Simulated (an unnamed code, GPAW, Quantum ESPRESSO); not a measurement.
# Simulated XPS, UPS and emission spectra of TiS2, part 5 of 8

Wanted: projected DOS of TiS2, weighted into photoemission and X-ray emission spectra, at several levels of theory.

unnamed code, Quantum ESPRESSO 7.5 and GPAW 26.7.0; DFT, PBEsol, plane-wave PAW, default files, scalar-relativistic (the session's first sound run).

So far. Step 4 (With LDA): Of the bands kept, 6 cross the Fermi level on this path. Step 5 (Quantum ESPRESSO: self-consistent run): The run ends at a pressure of -3.04 GPa, with forces up to 0.27 eV/Å.

## 7. Projected DOS and spectra

Level of this step: DFT, PBEsol, plane waves, ultrasoft GBRV pseudopotentials, scalar-relativistic (Quantum ESPRESSO).

projwfc.x splits the states by atom and shell, which the spectra need, since each shell has its own cross section.

projwfc.in reads:

```
&projwfc
  prefix = 'pes'
  outdir = './tmp'
  filpdos = 'pes'
  ngauss = 0
  degauss = 0.00735
  DeltaE = 0.05
  Emin = -22.45
  Emax = 17.55
/
```

Command:

```
$ OMP_NUM_THREADS=1 mpirun -n 4 projwfc.x -nk 4 -in projwfc.in > projwfc.out
```

Log:

```text
[banner, memory and clock lines left out]
Program PROJWFC v.7.5 starts

          URL

     ./tmp/pes.save/

     IMPORTANT: XC functional enforced from input :
     Exchange-correlation= PBESOL
                           (   1   4  10   8   0   0   0)
     Any further DFT definition will be discarded
     Please, verify this is what you really want

     G-vector sticks info

     Check: negative core charge=   -0.000003

     negative rho (up, down):  4.120E-03 0.000E+00

     Gaussian broadening (read from input): ngauss,degauss=   0    0.007350

     Calling projwave ....

  Problem Sizes
  natomwfc =           54
  nbnd     =           58
  nkstot   =          138
  npwx     =         5981
  nkb      =          162

     Atomic states used for projection
     (read from pseudopotential files):

     state #   1: atom   1 (Ti ), wfc  1 (l=0 m= 1)
     state #   2: atom   1 (Ti ), wfc  2 (l=1 m= 1)
     state #   3: atom   1 (Ti ), wfc  2 (l=1 m= 2)
     state #   4: atom   1 (Ti ), wfc  2 (l=1 m= 3)
     state #   5: atom   1 (Ti ), wfc  3 (l=0 m= 1)
     state #   6: atom   1 (Ti ), wfc  4 (l=2 m= 1)
     state #   7: atom   1 (Ti ), wfc  4 (l=2 m= 2)
     state #   8: atom   1 (Ti ), wfc  4 (l=2 m= 3)
     state #   9: atom   1 (Ti ), wfc  4 (l=2 m= 4)
     state #  10: atom   1 (Ti ), wfc  4 (l=2 m= 5)
     state #  11: atom   2 (Ti ), wfc  1 (l=0 m= 1)
     state #  12: atom   2 (Ti ), wfc  2 (l=1 m= 1)
     state #  13: atom   2 (Ti ), wfc  2 (l=1 m= 2)
     state #  14: atom   2 (Ti ), wfc  2 (l=1 m= 3)
     state #  15: atom   2 (Ti ), wfc  3 (l=0 m= 1)
     state #  16: atom   2 (Ti ), wfc  4 (l=2 m= 1)
[...]
state #  23: atom   3 (Ti ), wfc  2 (l=1 m= 2)
     state #  24: atom   3 (Ti ), wfc  2 (l=1 m= 3)
     state #  25: atom   3 (Ti ), wfc  3 (l=0 m= 1)
     state #  26: atom   3 (Ti ), wfc  4 (l=2 m= 1)
     state #  27: atom   3 (Ti ), wfc  4 (l=2 m= 2)
     state #  28: atom   3 (Ti ), wfc  4 (l=2 m= 3)
     state #  29: atom   3 (Ti ), wfc  4 (l=2 m= 4)
     state #  30: atom   3 (Ti ), wfc  4 (l=2 m= 5)
     state #  31: atom   4 (S  ), wfc  1 (l=0 m= 1)
     state #  32: atom   4 (S  ), wfc  2 (l=1 m= 1)
     state #  33: atom   4 (S  ), wfc  2 (l=1 m= 2)
     state #  34: atom   4 (S  ), wfc  2 (l=1 m= 3)
     state #  35: atom   5 (S  ), wfc  1 (l=0 m= 1)
     state #  36: atom   5 (S  ), wfc  2 (l=1 m= 1)
     state #  37: atom   5 (S  ), wfc  2 (l=1 m= 2)
     state #  38: atom   5 (S  ), wfc  2 (l=1 m= 3)
     state #  39: atom   6 (S  ), wfc  1 (l=0 m= 1)
     state #  40: atom   6 (S  ), wfc  2 (l=1 m= 1)
     state #  41: atom   6 (S  ), wfc  2 (l=1 m= 2)
     state #  42: atom   6 (S  ), wfc  2 (l=1 m= 3)
     state #  43: atom   7 (S  ), wfc  1 (l=0 m= 1)
     state #  44: atom   7 (S  ), wfc  2 (l=1 m= 1)
     state #  45: atom   7 (S  ), wfc  2 (l=1 m= 2)
     state #  46: atom   7 (S  ), wfc  2 (l=1 m= 3)
     state #  47: atom   8 (S  ), wfc  1 (l=0 m= 1)
     state #  48: atom   8 (S  ), wfc  2 (l=1 m= 1)
     state #  49: atom   8 (S  ), wfc  2 (l=1 m= 2)
     state #  50: atom   8 (S  ), wfc  2 (l=1 m= 3)
     state #  51: atom   9 (S  ), wfc  1 (l=0 m= 1)
     state #  52: atom   9 (S  ), wfc  2 (l=1 m= 1)
     state #  53: atom   9 (S  ), wfc  2 (l=1 m= 2)
     state #  54: atom   9 (S  ), wfc  2 (l=1 m= 3)

 k =   0.0000000000  0.0000000000  0.0000000000
==== e(   1) =   -51.85584 eV ====
     psi = 0.979*[#  21]+0.007*[#  32]+0.007*[#  52]+0.003*[#  25]+0.002*[#  31]
          +0.002*[#  51]
    |psi|^2 = 1.000
==== e(   2) =   -51.83735 eV ====
     psi = 0.490*[#   1]+0.490*[#  11]+0.004*[#  40]+0.004*[#  44]+0.003*[#  36]
          +0.003*[#  48]+0.001*[#   5]+0.001*[#  15]+0.001*[#  35]
    |psi|^2 = 1.000
==== e(   3) =   -51.83735 eV ====
     psi = 0.489*[#   1]+0.489*[#  11]+0.004*[#  36]+0.004*[#  48]+0.004*[#  40]
          +0.004*[#  44]+0.001*[#   5]+0.001*[#  15]
    |psi|^2 = 1.000
==== e(   4) =   -28.19300 eV ====
     psi = 0.989*[#  22]+0.004*[#  31]+0.004*[#  51]
    |psi|^2 = 0.999
==== e(   5) =   -28.17423 eV ====
     psi = 0.495*[#   2]+0.495*[#  12]+0.002*[#  35]+0.002*[#  39]+0.002*[#  43]
          +0.002*[#  47]
    |psi|^2 = 0.999
==== e(   6) =   -28.17419 eV ====
     psi = 0.495*[#   2]+0.495*[#  12]+0.002*[#  35]+0.002*[#  39]+0.002*[#  43]
          +0.002*[#  47]
    |psi|^2 = 0.999
==== e(   7) =   -28.13953 eV ====
     psi = 0.498*[#  23]+0.498*[#  24]
    |psi|^2 = 0.999
==== e(   8) =   -28.13953 eV ====
     psi = 0.498*[#  23]+0.498*[#  24]
    |psi|^2 = 0.999
==== e(   9) =   -28.12331 eV ====
     psi = 0.249*[#   3]+0.249*[#   4]+0.249*[#  13]+0.249*[#  14]
    |psi|^2 = 0.999
==== e(  10) =   -28.12331 eV ====
     psi = 0.249*[#   3]+0.249*[#   4]+0.249*[#  13]+0.249*[#  14]
    |psi|^2 = 0.999
==== e(  11) =   -28.12331 eV ====
     psi = 0.249*[#   3]+0.249*[#   4]+0.249*[#  13]+0.249*[#  14]
    |psi|^2 = 0.999
==== e(  12) =   -28.12331 eV ====
     psi = 0.249*[#   3]+0.249*[#   4]+0.249*[#  13]+0.249*[#  14]
    |psi|^2 = 0.999
==== e(  13) =    -8.00388 eV ====
     psi = 0.196*[#  35]+0.196*[#  47]+0.168*[#   5]+0.168*[#  15]+0.126*[#  39]
          +0.126*[#  43]+0.004*[#   1]+0.004*[#  11]+0.003*[#  40]+0.003*[#  44]
          +0.002*[#  25]+0.001*[#  31]+0.001*[#  51]
    |psi|^2 = 1.000
==== e(  14) =    -7.91415 eV ====
     psi = 0.334*[#  25]+0.320*[#  31]+0.320*[#  51]+0.009*[#  21]+0.006*[#  32]
          +0.006*[#  52]+0.001*[#  35]+0.001*[#  47]
    |psi|^2 = 1.000
==== e(  15) =    -7.86747 eV ====
     psi = 0.176*[#  39]+0.176*[#  43]+0.166*[#   5]+0.166*[#  15]+0.144*[#  35]
          +0.144*[#  47]+0.007*[#  36]+0.007*[#  48]+0.005*[#   1]+0.005*[#  11]
          +0.003*[#  40]+0.003*[#  44]
    |psi|^2 = 1.000
==== e(  16) =    -6.78149 eV ====
     psi = 0.279*[#  39]+0.279*[#  43]+0.209*[#  35]+0.209*[#  47]+0.005*[#  36]
          +0.005*[#  48]+0.004*[#   2]+0.004*[#  12]+0.001*[#   5]+0.001*[#  15]

    |psi|^2 = 0.996
[...]
psi = 0.485*[#  31]+0.485*[#  51]+0.008*[#  22]+0.004*[#  35]+0.004*[#  47]
          +0.003*[#  39]+0.003*[#  43]+0.001*[#  32]+0.001*[#  52]
[...]
psi = 0.256*[#  35]+0.256*[#  47]+0.229*[#  39]+0.229*[#  43]+0.008*[#  31]
          +0.008*[#  51]+0.004*[#   2]+0.004*[#  12]
[...]
psi = 0.229*[#  36]+0.229*[#  48]+0.130*[#  40]+0.130*[#  44]+0.067*[#   6]
          +0.067*[#  16]+0.020*[#  39]+0.020*[#  43]+0.019*[#   5]+0.019*[#  15]
          +0.012*[#  32]+0.012*[#  52]+0.009*[#  35]+0.009*[#  47]+0.005*[#   1]
          +0.005*[#  11]+0.004*[#  26]+0.001*[#  25]
[...]
psi = 0.335*[#  32]+0.335*[#  52]+0.160*[#  26]+0.039*[#  25]+0.037*[#  31]
[...]
psi = 0.249*[#   3]+0.249*[#   4]+0.249*[#  13]+0.249*[#  14]
[...]
psi = 0.249*[#   3]+0.249*[#   4]+0.249*[#  13]+0.249*[#  14]
[...]
+0.002*[#  35]+0.002*[#  47]
[...]
+0.001*[#   5]+0.001*[#  15]
[...]
+0.004*[#  35]+0.004*[#  47]+0.001*[#  32]+0.001*[#  52]
[...]
+0.004*[#  12]+0.004*[#  31]+0.004*[#  51]
[...]
+0.005*[#  11]+0.002*[#  26]
[...]
+0.001*[#   5]+0.001*[#  15]+0.001*[#  39]+0.001*[#  43]
[...]
+0.032*[#  18]
[...]
+0.008*[#  53]+0.008*[#  54]+0.004*[#  27]+0.004*[#  28]
[...]
+0.008*[#  53]+0.008*[#  54]+0.004*[#  27]+0.004*[#  28]
[...]
+0.002*[#   7]+0.002*[#   8]+0.002*[#  17]+0.002*[#  18]
[...]
+0.002*[#   7]+0.002*[#   8]+0.002*[#  17]+0.002*[#  18]
[...]
+0.031*[#  48]+0.005*[#   6]+0.005*[#  16]+0.002*[#  22]
[...]
+0.002*[#  53]+0.002*[#  54]
[...]
+0.002*[#  53]+0.002*[#  54]
[...]
psi = 0.321*[#  27]+0.321*[#  28]+0.155*[#  29]+0.155*[#  30]
[...]
psi = 0.321*[#  27]+0.321*[#  28]+0.155*[#  29]+0.155*[#  30]
[...]
+0.001*[#  39]+0.001*[#  43]
[...]
k =   0.0000000000  0.0000000000 -0.0847384383
[...]
psi = 0.989*[#  22]+0.004*[#  31]+0.004*[#  51]
[...]
psi = 0.498*[#  23]+0.498*[#  24]
[...]
psi = 0.498*[#  23]+0.498*[#  24]
[...]
psi = 0.249*[#   3]+0.249*[#   4]+0.249*[#  13]+0.249*[#  14]
[...]
psi = 0.249*[#   3]+0.249*[#   4]+0.249*[#  13]+0.249*[#  14]
[...]
psi = 0.249*[#   3]+0.249*[#   4]+0.249*[#  13]+0.249*[#  14]
[...]
psi = 0.249*[#   3]+0.249*[#   4]+0.249*[#  13]+0.249*[#  14]
[...]
+0.003*[#  35]+0.003*[#  47]
[...]
+0.001*[#   5]+0.001*[#  15]
[...]
k =   0.0000000000  0.0641500299  0.0000000000
[...]
psi = 0.989*[#  22]+0.004*[#  31]+0.004*[#  51]
[...]
psi = 0.498*[#  23]+0.498*[#  24]
[...]
psi = 0.498*[#  23]+0.498*[#  24]
[...]
k =   0.0000000000  0.0641500299  0.0423692192
[...]
psi = 0.989*[#  22]+0.004*[#  31]+0.004*[#  51]
[...]
psi = 0.498*[#  23]+0.498*[#  24]
[...]
psi = 0.498*[#  23]+0.498*[#  24]
[...]
psi = 0.249*[#   3]+0.249*[#   4]+0.249*[#  13]+0.249*[#  14]
[...]
psi = 0.249*[#   3]+0.249*[#   4]+0.249*[#  13]+0.249*[#  14]
[...]
psi = 0.249*[#   3]+0.249*[#   4]+0.249*[#  13]+0.249*[#  14]
[...]
psi = 0.249*[#   3]+0.249*[#   4]+0.249*[#  13]+0.249*[#  14]
[...]
k =   0.0000000000  0.0641500299 -0.0847384383
[...]
psi = 0.989*[#  22]+0.004*[#  31]+0.004*[#  51]
[...]
psi = 0.498*[#  23]+0.498*[#  24]
[...]
psi = 0.498*[#  23]+0.498*[#  24]
[...]
psi = 0.249*[#   3]+0.249*[#   4]+0.249*[#  13]+0.249*[#  14]
[...]
psi = 0.249*[#   3]+0.249*[#   4]+0.249*[#  13]+0.249*[#  14]
[...]
psi = 0.249*[#   3]+0.249*[#   4]+0.249*[#  13]+0.249*[#  14]
[...]
psi = 0.249*[#   3]+0.249*[#   4]+0.249*[#  13]+0.249*[#  14]
[...]
+0.002*[#  34]+0.002*[#  53]+0.002*[#  54]
[...]
+0.001*[#   8]+0.001*[#  17]+0.001*[#  18]
[...]
+0.001*[#  52]+0.001*[#  39]+0.001*[#  43]
[...]
+0.047*[#  18]+0.002*[#  39]+0.002*[#  43]
[...]
+0.118*[#  54]+0.096*[#  27]+0.096*[#  28]
[...]
+0.049*[#  18]
[...]
+0.003*[#  36]+0.003*[
[... cut ...]
 5]+0.011*[#  15]+0.002*[#  32]
[...]
+0.001*[#  14]
[...]
+0.002*[#  47]+0.001*[#  26]
[...]
+0.008*[#  43]
[...]
+0.001*[#  50]
[...]
+0.001*[#  24]
[...]
+0.002*[#  12]+0.001*[#  32]+0.001*[#  52]
[...]
+0.002*[#  29]+0.002*[#  30]
[...]
+0.001*[#  45]+0.001*[#  46]
[...]
+0.002*[#  45]+0.002*[#  46]
[...]
+0.002*[#  41]+0.002*[#  42]+0.002*[#  45]+0.002*[#  46]
[...]
+0.002*[#  29]+0.002*[#  30]
[...]
+0.001*[#  51]
[...]
+0.002*[#  32]+0.002*[#  52]+0.002*[#  35]+0.002*[#  47]
[...]
+0.003*[#  29]+0.003*[#  30]+0.003*[#  32]+0.003*[#  52]
[...]
+0.001*[#  41]+0.001*[#  42]+0.001*[#  45]+0.001*[#  46]
[...]
+0.001*[#  50]+0.001*[#  27]+0.001*[#  28]
[...]
+0.001*[#   1]+0.001*[#  11]+0.001*[#  29]+0.001*[#  30]
[...]
+0.001*[#  30]+0.001*[#  35]+0.001*[#  47]
[...]
+0.001*[#   1]+0.001*[#  11]
[...]
+0.001*[#   1]+0.001*[#  11]+0.001*[#  39]+0.001*[#  43]
[...]
+0.004*[#  45]+0.004*[#  46]+0.004*[#  40]+0.004*[#  44]+0.003*[#  37]
          +0.003*[#  38]+0.003*[#  49]+0.003*[#  50]+0.002*[#  33]+0.002*[#  34]
          +0.002*[#  53]+0.002*[#  54]+0.001*[#  39]+0.001*[#  43]
[...]
psi = 0.010*[#  25]+0.002*[#  33]+0.002*[#  34]+0.002*[#  53]+0.002*[#  54]
          +0.001*[#   6]+0.001*[#  16]+0.001*[#  41]+0.001*[#  42]+0.001*[#  45]
          +0.001*[#  46]
    |psi|^2 = 0.040

 k =  -0.2222222222  0.4490502094 -0.0423692192
==== e(   1) =   -51.84403 eV ====
     psi = 0.981*[#  21]+0.004*[#  33]+0.004*[#  34]+0.004*[#  53]+0.004*[#  54]
          +0.002*[#  25]
    |psi|^2 = 1.000
==== e(   2) =   -51.82552 eV ====
     psi = 0.490*[#   1]+0.490*[#  11]+0.002*[#  37]+0.002*[#  38]+0.002*[#  41]
          +0.002*[#  42]+0.002*[#  45]+0.002*[#  46]+0.002*[#  49]+0.002*[#  50]

    |psi|^2 = 1.000
==== e(   3) =   -51.82552 eV ====
     psi = 0.490*[#   1]+0.490*[#  11]+0.002*[#  37]+0.002*[#  38]+0.002*[#  41]
          +0.002*[#  42]+0.002*[#  45]+0.002*[#  46]+0.002*[#  49]+0.002*[#  50]

    |psi|^2 = 1.000
==== e(   4) =   -28.24376 eV ====
     psi = 0.491*[#  23]+0.491*[#  24]+0.004*[#  32]+0.004*[#  52]+0.002*[#  31]
          +0.002*[#  51]+0.001*[#  33]+0.001*[#  34]+0.001*[#  53]+0.001*[#  54]

    |psi|^2 = 0.999
==== e(   5) =   -28.22791 eV ====
     psi = 0.246*[#   3]+0.246*[#   4]+0.246*[#  13]+0.246*[#  14]+0.002*[#  36]
          +0.002*[#  40]+0.002*[#  44]+0.002*[#  48]+0.001*[#  35]+0.001*[#  39]
          +0.001*[#  43]+0.001*[#  47]
    |psi|^2 = 0.999
==== e(   6) =   -28.22790 eV ====
     psi = 0.246*[#   3]+0.246*[#   4]+0.246*[#  13]+0.246*[#  14]+0.002*[#  36]
          +0.002*[#  40]+0.002*[#  44]+0.002*[#  48]+0.001*[#  35]+0.001*[#  39]
          +0.001*[#  43]+0.001*[#  47]
    |psi|^2 = 0.999
==== e(   7) =   -28.19250 eV ====
     psi = 0.492*[#  23]+0.492*[#  24]+0.005*[#  22]+0.001*[#  33]+0.001*[#  34]
          +0.001*[#  53]+0.001*[#  54]+0.001*[#  32]+0.001*[#  52]
    |psi|^2 = 0.999
==== e(   8) =   -28.17644 eV ====
     psi = 0.246*[#   3]+0.246*[#   4]+0.246*[#  13]+0.246*[#  14]+0.002*[#
```

Numbers from this step:

| Item | Value |
| --- | --- |
| share of occupied states in no projected shell | 0.0116 of the occupied states in the window |
| DOS at the Fermi level | 0.6974 states/eV/cell |

This run's widths, added to any smearing of the DOS itself: Gaussian 0.35 eV, Lorentzian 0.1 eV. Table of intensity by binding energy, zero at the Fermi level; values in % of the maximum within 13 eV:

```csv
binding energy (eV),21.2 eV,60 eV,400 eV,1486.7 eV,5950 eV
-1,0.315,0.270,0.303,0.113,0.0423
0,2.59,2.39,2.27,0.767,0.234
1,26.6,20.2,26.4,9.57,2.93
2,38.7,31.6,37.7,13.9,4.75
3,60.6,58.1,51.9,17.4,5.58
4,53.1,43.1,53.1,20.4,7.93
5,13.8,11.4,13.8,5.52,2.48
6,0.537,0.473,0.553,0.232,0.113
7,0.230,0.220,0.270,0.133,0.0824
8,0.135,0.151,0.208,0.127,0.0978
9,0.0905,0.138,0.227,0.173,0.154
10,0.0651,0.192,0.383,0.346,0.332
11,-,0.680,1.55,1.52,1.51
12,-,41.0,95.5,95.5,95.6
13,-,4.85,13.4,13.7,13.9
14,-,0.254,0.627,0.622,0.625
15,-,0.0903,0.198,0.187,0.184
```

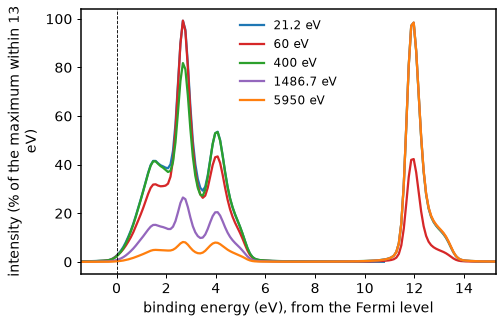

Intensity against binding energy.

Spectra as before, but with a recipe of its own (widths, and in some runs the light), which changes peak heights and what is resolved: Gaussian 0.35 eV, Lorentzian 0.1 eV plus 0 times the binding energy, unpolarised light, analyser at 54.7°, Fermi edge at 20 K; some photon energies differ too.

[end of part 5 of 8]

[Logs are printed without paths, hosts, clocks, repeated set-up lines and the standing remarks that a program may print on its own settings, such as how far it seeks lower states.]

[Hosts, paths, dates, database ids (printed as entryN), source tags and the programs' standing remarks are cut or masked in the printed files.]

[Maps of the electrostatic potential energy from the unnamed code leave out the sawtooth potential of an applied field or a dipole correction, so their vacuum need not be flat; work functions include it.]

[Peak lists hold at most the 14 tallest peaks of each spectrum; further lines can be left out.]
